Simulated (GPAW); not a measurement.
# Electron bands of AgCl

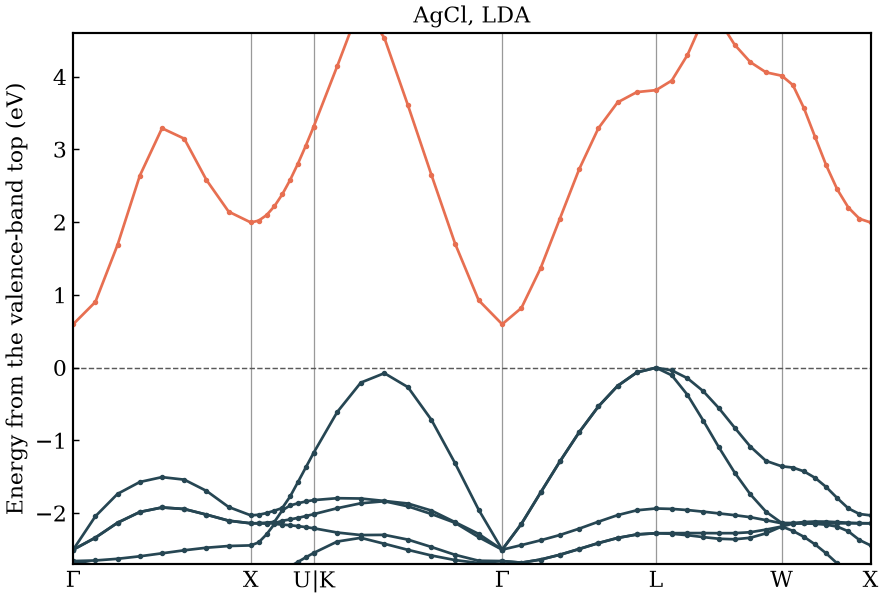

Chlorargyrite (AgCl) in the cubic space group Fm3̄m, with a = 5.470 Å. The plot shows bands computed with LDA in GPAW (a plane-wave cutoff of 450 eV). Dots are the computed points. Zero is the top of the valence band.

On the lines shown, the highest filled state is at L, the lowest empty one at Γ. The gap between them is 0.60 eV and indirect; the smallest vertical gap is 2.88 eV, between Γ and K (about 13 % of the way from Γ). Gaps from LDA tend to fall short of measured ones, often by a third or more. The run leaves out spin–orbit coupling, which splits some of these bands by up to a few tenths of an eV.

Wall times in the study that this comes from, which may hold more runs than are used here (GPAW, LDA, AgCl, 2 atoms, cutoff 450 eV), all on 4 MPI ranks of Arm Neoverse V1, shared host:

| run | k-mesh | wall time |
| --- | --- | --- |
| SCF | 8×8×8 | 5 s |
| bands | – | 6 s |

Each time is that of one step. Some steps read the files of earlier runs, which need not all be listed here.
